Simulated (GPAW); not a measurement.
# What local fields do to KCl

Sylvite (KCl), space group Fm3̄m (No. 225); a = 6.293 Å. The run used PBE in GPAW, with local fields in the random-phase approximation (RPA), on a mesh of 14 × 14 × 14 k-points, with Lorentzian lines of 0.20 eV full width, widened afterwards by a Gaussian of 0.30 eV to dampen the ripples of the k-mesh.

The dashed curve comes from the same bands and matrix elements, but takes the inner field as uniform.

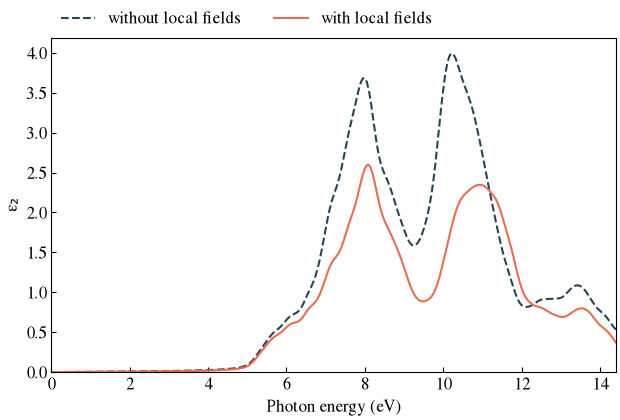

Local fields take the electrons' dielectric constant ε∞ from 2.57 to 2.17, a change of −15.7 %. Over the range shown they shrink the area under ε₂ by 29 %.

Small bumps, above all near the onset, can be left over from the k-mesh. No excitons are included, and in a crystal with so wide a gap they dominate the measured onset. PBE as a rule gives too small a gap, so direct absorption probably starts at a higher energy in the real crystal.

Values given without a source come from calculations.

Measured cost of this study's runs, whether or not they are used above (GPAW, PBE, KCl, 2 atoms, cutoff 450 eV), all on 1 thread of AMD EPYC 7B13 (Zen 3), shared host:

| run | k-mesh | local-field cutoff | wall time |
| --- | --- | --- | --- |
| SCF | 6×6×6 | – | 5.4 s |
| states at fixed density | 14×14×14 | – | 2.1 min |
| dielectric function | 14×14×14 | 60 eV | 19 s |

Each time is that of one step. Some steps read the files of earlier runs, which need not all be listed here.
